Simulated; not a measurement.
# Phonon branches of LiHg

LiHg in the cubic space group Pm3̄m, with a = 3.257 Å. The phonons were computed with PBEsol from force constants that density-functional perturbation theory gave on 4 × 4 × 4 wavevectors (a plane-wave cutoff of 420 eV and 12 × 12 × 12 k-points), at the computed lattice constants. The density of states beside it is slightly smoothed.

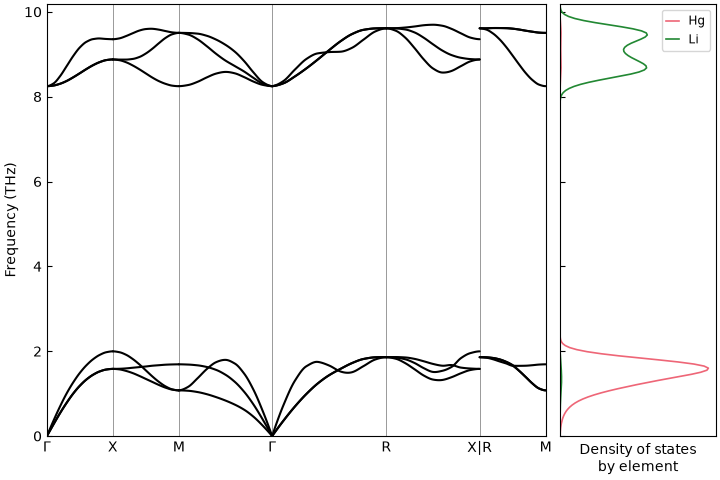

**Which of the acoustic branches coincide along a line from Γ?** Along Γ–X, for example, the two lowest branches coincide: they are the transverse acoustic pair, which reaches 1.58 THz at X.

**How many atoms does the primitive cell hold, judging by the number of branches?** Two: there are 6 branches, three for each atom.

**What is the highest frequency on the path, in THz and in meV?** 9.70 THz, which is 40.1 meV.

**What do the slopes of the acoustic branches at Γ tell?** The slopes of the acoustic branches next to Γ give speeds of sound towards X of 1.8 km/s for the two transverse waves and 2.4 km/s for the longitudinal one.

Under the gap Hg carries nearly 100 % of the kinetic energy, over it Li carries nearly 100 %.

Measured cost: 2.8 min on 4 threads of Arm Neoverse V2, shared host (DFPT phonons, PBEsol, LiHg, 2 atoms, k-mesh 12×12×12, cutoff 420 eV, q-mesh 4×4×4).
